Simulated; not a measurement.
# Structure of GaIr

GaIr, cubic, space group Pm3̄m (No. 221), a = 3.026 Å. This is the relaxed structure, by r²SCAN.

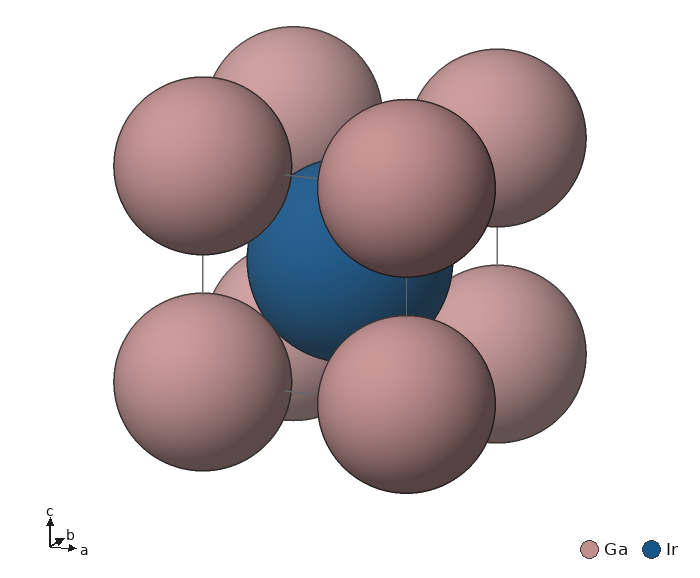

Balls are drawn so that nearest neighbours touch.

Around each Ga lie eight Ir, at the corners of a regular cube, 2.62 Å away. Around each Ir lie eight Ga and six Ir, eight at 2.62 Å and six at 3.03 Å.

With 1 formula unit in a cell of 27.7 Å³ the density is 15.70 g/cm³. The run says nothing on whether this crystal structure is the stable one.

Run time: 6.2 s on 4 threads of Arm Neoverse V1, shared host (cell relaxation, r2SCAN, GaIr, 2 atoms, k-mesh 13×13×13, cutoff 500 eV).
